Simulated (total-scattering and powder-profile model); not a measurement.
# Peak widths in the powder pattern of BaIn₂: size and strain

BaIn₂, orthorhombic, space group Imma (No. 74), a = 5.294 Å, b = 8.632 Å and c = 8.633 Å (computed by DFT). The lines were simulated for Cu Kα₁ and Kα₂ radiation with everything equal but the crystallites: large ones, ones of 100 nm and 20 nm, and ones with a microstrain of 0.4 %. The left panel shows the shape that the simulation gives one line, without its neighbours; the right one shows the widths of all lines. All widths are those of the Kα₁ line alone; the Kα₂ line beside it widens the peak that is measured.

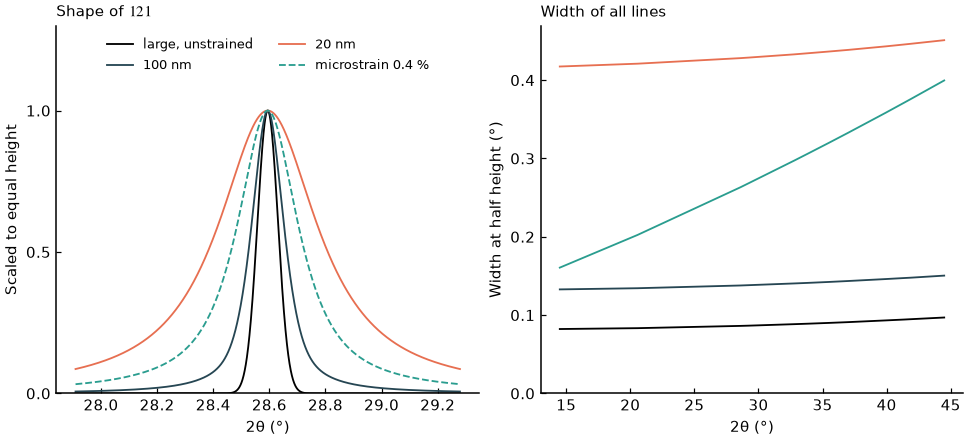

(121) at 28.6° is 0.086° wide for large, unstrained crystallites, which is the instrument's share, and 0.428° for crystallites of 20 nm. Scherrer's formula D = 0.9λ/(β cos θ), with the difference of 0.342° as β, gives 24 nm against the 20 nm put in; the two widths don't simply add, since the instrument's part is Gaussian and that of the size Lorentzian. Microstrain, a spread of the lattice constants, broadens lines by 4ε tan θ and so acts most at high angles (0.161° to 0.400° wide over this range at 0.4 %), while the size broadens them by 1/cos θ, nearly evenly at low angles. That difference tells the two apart. Whether BaIn₂ takes this structure at room conditions isn't tested here.
